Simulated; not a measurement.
# Phonons of CdNi3N (Pm-3m) against volume, part 2 of 2

Aim: how the phonons of CdNi3N (Pm-3m) shift with volume, and the thermal expansion that follows.

DFT PBEsol, scalar-relativistic, plane waves, PAW; PAW set soft_1.

So far, highest frequency on the path or at a solved wavevector (cm⁻¹): step 2 (response at finite wavevector) 591; step 4 (phonons at the other volume, volume ratio 0.97) 626.

**5. Relaxing at another volume, volume ratio 1.03**

The volume is scaled by 1.03 and held; symmetry leaves nothing to relax, so this is a single point. The modes can then be followed against volume.

File input.yaml:

```yaml
crystal:
  lattice:
    - [3.8345780439, 0.0, 0.0]
    - [0.0, 3.8345780439, 0.0]
    - [0.0, 0.0, 3.8345780439]
  atoms:
    - { symbol: Cd, position: [0.0, 0.0, 0.0] }
    - { symbol: Ni, position: [0.0, 0.5, 0.5] }
    - { symbol: Ni, position: [0.5, 0.0, 0.5] }
    - { symbol: Ni, position: [0.5, 0.5, 0.0] }
    - { symbol: "N", position: [0.5, 0.5, 0.5] }
kpoints:
  mp_grid: { grid: [12, 12, 12] }
hamiltonian:
  xc: pbesol
  pseudopotentials: { kind: paw, paw: { folder: soft_1 }, xc_functional: pbe }
scf:
  occupations: { method: methfessel_paxton, width: 0.2 }
output:
  forces: true
  stress: true
  eigenvalues: true
```

Run with:

```
$ dft run input.yaml --threads 4 --pin off --max-ram 10240MiB --backend cpu --events-out ev --progress --plain --runs-dir out
```

Numbers of over 12 decimals in the logs are rounded to 6 here.

The log of the run:

```text
[...]
Crystal: 5 atoms, lattice volume = 56.384 Å³
Basis set: ecut = 420 eV, 1141 PW (Γ), exchange–correlation on 54×54×54 points (8 copies of the dense FFT grid, shifted against one another)
Bands: 48, of which v1, the nominal top of the filled ones, is band 40 counted from 1 (39 counted from 0)
Symmetry: 48 space group operations
[...]
k-points: 84 of 1728
[...]
k-point 0: bands = [... 36 lower, 16.7301, 16.7301, 16.7301, 16.9540, 18.6675, 21.1625, 21.1625, 21.1625, ... 4 higher]
  k-point 1: bands = [... 36 lower, 16.7302, 16.7334, 16.7334, 16.9300, 18.7178, 20.7595, 21.2543, 21.2543, ... 4 higher]
  k-point 2: bands = [... 36 lower, 16.7304, 16.7441, 16.7441, 16.8592, 18.8572, 20.0990, 21.5031, 21.5031, ... 4 higher]
  k-point 83: bands = [... 36 lower, 16.4644, 16.7636, 16.7636, 16.7636, 18.3748, 18.3748, 18.3748, 20.4312, ... 4 higher]
[key lines of the parts left out:]
SCF converged after 10 iterations
Free energy (F): -25978.250784 eV
Fermi energy:    17.334495 eV
P = ⅓ Tr σ = -5.8238 GPa (-58.238 kbar)
```

Wall time 3.8 s (4 threads of Arm Neoverse V2, shared host); peak memory 0.47 GiB.

This step gave:

```yaml
pressure: -5.824 GPa
volume_per_atom: 11.28 Å³
```

The run ends at a pressure of -5.82 GPa.

**6. Phonons at the other volume, volume ratio 1.03**

The phonons are repeated at this volume on the same k and q meshes.

Changes to input.yaml since step 5:

```diff
@@ -19,4 +19,11 @@
 output:
-  forces: true
-  stress: true
   eigenvalues: true
+phonons:
+  method: dfpt
+  qmesh: [2, 2, 2]
+  temperatures: { t_max: 1000, t_step: 50 }
+  qpath:
+    path:
+      - [[0.0, 0.0, 0.0], [0.0, 0.5, 0.0], [0.5, 0.5, 0.0], [0.0, 0.0, 0.0], [0.5, 0.5, 0.5], [0.0, 0.5, 0.0]]
+      - [[0.5, 0.5, 0.5], [0.5, 0.5, 0.0]]
+    npoints: 10
```

The log of the run:

```text
[...]
Crystal: 5 atoms, lattice volume = 56.384 Å³
Basis set: ecut = 420 eV, 1141 PW (Γ), exchange–correlation on 54×54×54 points (8 copies of the dense FFT grid, shifted against one another)
Bands: 48, of which v1, the nominal top of the filled ones, is band 40 counted from 1 (39 counted from 0)
Symmetry: 48 space group operations
k-points: 84 of 1728
[...]
k-point 83: bands = [... 36 lower, 16.4644, 16.7636, 16.7636, 16.7636, 18.3748, 18.3748, 18.3748, 20.4312, ... 4 higher]
[...]
ASR residual: 1.256e-5 → 0.000e0 eV/Å²; symmetrization residual: 1.484e-6 eV/Å²
  ASR residual per site (eV/Å²): 1.50e-7 1.26e-5 1.26e-5 1.26e-5 8.85e-6
[...]
--- Phonons (arbitrary-q DFPT): 4 irreducible q on the 2×2×2 mesh ---
[...]
interpolated dispersion: 62 rows × 15 modes
[...]
[key lines of the parts left out:]
SCF converged after 14 iterations
Free energy (F): -25978.250784 eV
Fermi energy:    17.334495 eV
```

Wall time 9.9 min (4 threads); peak memory 2.5 GiB; 39 min of CPU time.

Numbers from this step:

```
sum-rule residual before enforcement                    : 1.26e-5 eV/Å²
lowest frequency on the path                            : -56.77 cm⁻¹
highest frequency on the path or at a solved wavevector : 558.5 cm⁻¹
highest optical mode at the zone centre (no LO-TO term) : 487.1 cm⁻¹
lowest optical zone-centre mode                         : 145.6 cm⁻¹
lowest mode on the q mesh (acoustic modes at Γ apart)   : -56.77 cm⁻¹
```

The highest optical mode at the zone centre (no LO-TO term) is 487.1 cm⁻¹, -37.5 cm⁻¹ against the base run.

**7. Grüneisen parameters**

The Grüneisen parameter of a mode is minus the logarithmic change of its frequency with volume, −d ln ω / d ln V; weighted by heat capacity it gives the expansion.

Numbers from this step:

```yaml
bulk_modulus: 212.5 GPa
```

The phonon branches at the labelled points (cm⁻¹):

```
    point  branch 1  branch 2  branch 3  branch 4  branch 12  branch 13  branch 14  branch 15
        Γ         0         0         0       152        230        524        524        524
        X       100       100       120       120        260        526        526        591
        M        88        88       128       128        298        522        581        581
        Γ         0         0         0       152        230        524        524        524
        R       -58       -58       -58       158        333        588        588        588
        X       100       100       120       120        260        526        526        591
jump to R       -58       -58       -58       158        333        588        588        588
        M        88        88       128       128        298        522        581        581
```

The same for volume x 0.97:

```
point  branch 1  branch 2  branch 3  branch 4  branch 12  branch 13  branch 14  branch 15
    Γ         0         0         0       158        242        564        564        564
    X       105       105       125       125        282        566        566        626
    M        91        91       138       138        320        562        615        615
    Γ         0         0         0       158        242        564        564        564
    R       -60       -60       -60       163        356        623        623        623
    X       105       105       125       125        282        566        566        626
    R       -60       -60       -60       163        356        623        623        623
    M        91        91       138       138        320        562        615        615
```

The same for volume x 1.03:

```
point  branch 1  branch 2  branch 3  branch 4  branch 12  branch 13  branch 14  branch 15
    Γ         0         0         0       146        219        487        487        487
    X        96        96       115       115        239        488        488        558
    M        86        86       119       119        277        484        548        548
    Γ         0         0         0       146        219        487        487        487
    R       -57       -57       -57       153        312        556        556        556
    X        96        96       115       115        239        488        488        558
    R       -57       -57       -57       153        312        556        556        556
    M        86        86       119       119        277        484        548        548
```

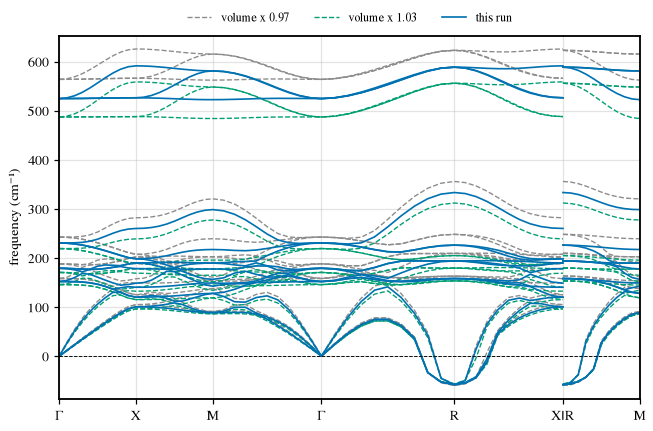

Phonon branches along the path; dashed: volume x 0.97 and volume x 1.03.

**8. Outcome**

| Quantity | Value |
| --- | --- |
| bulk modulus | 212 GPa |

What this shows: No expansion is given, because modes are imaginary at one volume or more. The highest optical mode at Γ goes from 564 to 487 cm⁻¹ as the cell grows, a Grüneisen parameter of 2.43. Branches are matched by rank, so values near crossings are rough. The q mesh stands for a supercell only 7.6 Å across, so branches between the solved wavevectors are rough. With no gap, or one that is small against the smearing, the frequencies hang on the k mesh and the smearing, most of all near Kohn anomalies. The phonon runs are without spin polarisation, although the cell has an odd electron count. The PAW files were made for PBE and serve the other functionals too. A phonon run warned that its eigensolver left some bands unconverged in a pass.

[Logs are printed without paths, hosts, clocks, repeated set-up lines and the standing remarks that a program may print on its own settings, such as how far it seeks lower states.]

[Hosts, paths, dates, database ids (printed as entryN), source tags and the programs' standing remarks are cut or masked in the printed files.]
